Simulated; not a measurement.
# SrO: the best doping with electrons

SrO, cubic, space group Fm3̄m (No. 225); a = 5.133 Å, at 300 K. The bands were computed in Quantum ESPRESSO with PBE and spin–orbit coupling on 16 × 16 × 16 k-points. The Boltzmann equation is solved for rigid bands with a constant relaxation time τ.

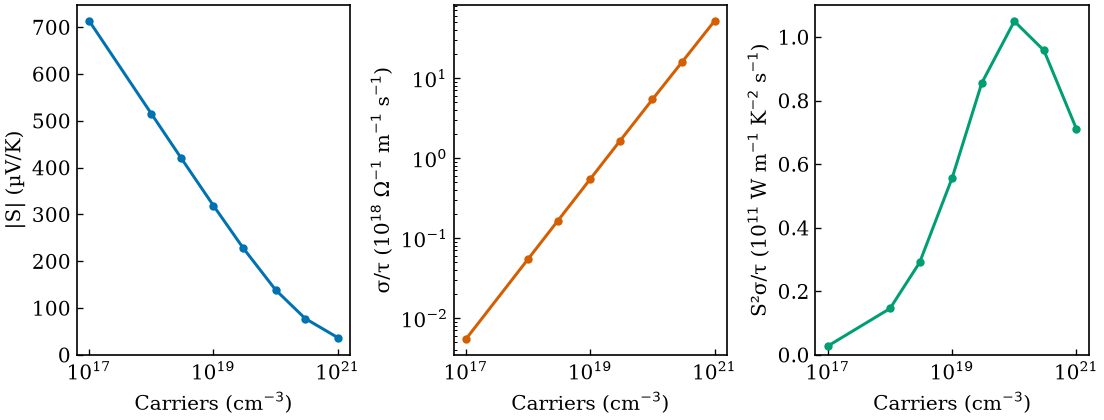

|S| falls with doping while the conductivity rises, so their combination S²σ has a best doping. Of the dopings shown, 10²⁰ cm⁻³ gives the largest S²σ/τ, 1.05 × 10¹¹ W m⁻¹ K⁻² s⁻¹, with |S| = 139 µV/K. To turn this into a power factor one needs τ, which these bands don't give: with τ = 10 fs it would be 10 µW cm⁻¹ K⁻². Whether the crystal can be doped that far is another question.

Measured cost of this study's runs, whether or not they are used above (SrO, 2 atoms, cutoff 84 Ry), on shared hosts:

| program | run | level | k-mesh | dense mesh | hardware | runs | wall time |
| --- | --- | --- | --- | --- | --- | --- | --- |
| Quantum ESPRESSO's pw.x | SCF | PBE | 6×6×6 | – | 4 MPI ranks of Intel Xeon 6975P-C (Granite Rapids) | 7 | 2.5 to 4.2 s each |
| Quantum ESPRESSO's pw.x | SCF | PBE | 8×8×8 | – | 4 MPI ranks of Intel Xeon 6975P-C (Granite Rapids) | 1 | 4.8 s |
| Quantum ESPRESSO's pw.x | states at fixed density | PBE | 22×22×22 | 22×22×22 | 4 MPI ranks of Intel Xeon 6975P-C (Granite Rapids) | 1 | 22 s |
| Quantum ESPRESSO's pw.x | bands at fixed density | PBE | – | – | 4 MPI ranks of Intel Xeon 6975P-C (Granite Rapids) | 7 | 1.3 to 16 s each |
| Quantum ESPRESSO's ph.x | phonons by linear response | PBE | 8×8×8 | – | 4 MPI ranks of Intel Xeon 6975P-C (Granite Rapids) | 1 | 59 s |
| Quantum ESPRESSO's dynmat.x | zone-centre modes, IR and Raman | PBE | 8×8×8 | – | 1 thread of Intel Xeon 6975P-C (Granite Rapids) | 2 | 0.61 s each |
| Quantum ESPRESSO's pw.x | SCF | PBE, spin-orbit | 8×8×8 | – | 4 MPI ranks of Intel Xeon 6975P-C (Granite Rapids) | 1 | 13 s |
| Quantum ESPRESSO's pw.x | states at fixed density | PBE, spin-orbit | 16×16×16 | 16×16×16 | 4 MPI ranks of Intel Xeon 6975P-C (Granite Rapids) | 1 | 46 s |
| Quantum ESPRESSO's pw.x | bands at fixed density | PBE, spin-orbit | – | – | 4 MPI ranks of Intel Xeon 6975P-C (Granite Rapids) | 1 | 69 s |

Each time is that of one step. Some steps read the files of earlier runs, which need not all be listed here.

[This study's Quantum ESPRESSO runs used version 7.5.]
